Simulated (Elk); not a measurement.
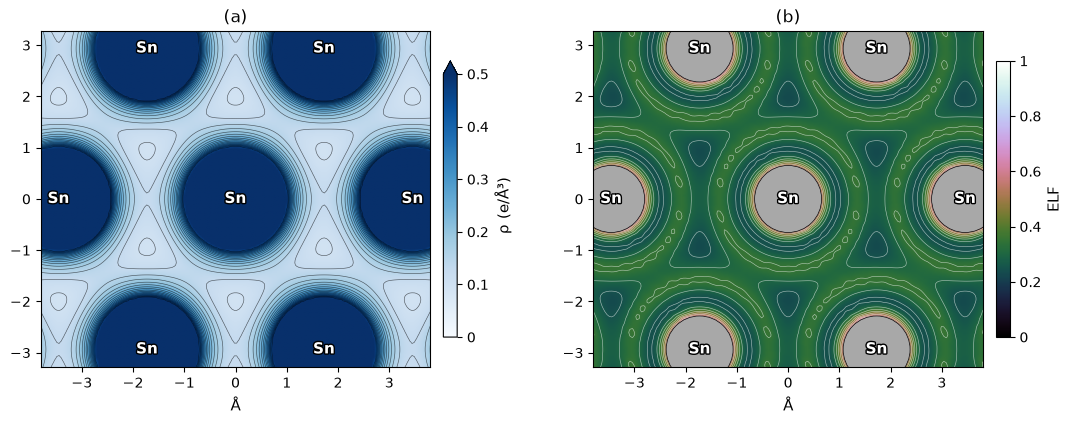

Figure. Sn. (a) electron density; (b) electron localisation function on the (011̄) plane of the conventional cell. Grey discs cover the atomic cores in the ELF map.

Space group Immm; a structure from a database of computed crystals, not necessarily the ambient phase.

These are results of Kohn-Sham DFT of a periodic cell, PBEsol, APW+lo converged in Elk 11.2.3 (patched build), not measurements.

**What do the fields say about this system?**

The plane passes through Sn nuclei. Sn–Sn (3.41 Å): the density is about 0.13 e/Å³ at the midpoint; the ELF is about 0.30 at the midpoint; no localised pair shows between them. Sn–Sn (3.45 Å): the density is about 0.13 e/Å³ at the midpoint; the ELF is about 0.30 at the midpoint: no localised pair shows between them. Between the atoms the lowest density in this plane is 0.1 e/Å³.

Run time: the PBEsol single point behind this took 85 s on 2 threads of Arm Neoverse V2. The command was `OMP_NUM_THREADS=2 elk`. The host was shared, so the time is rough.
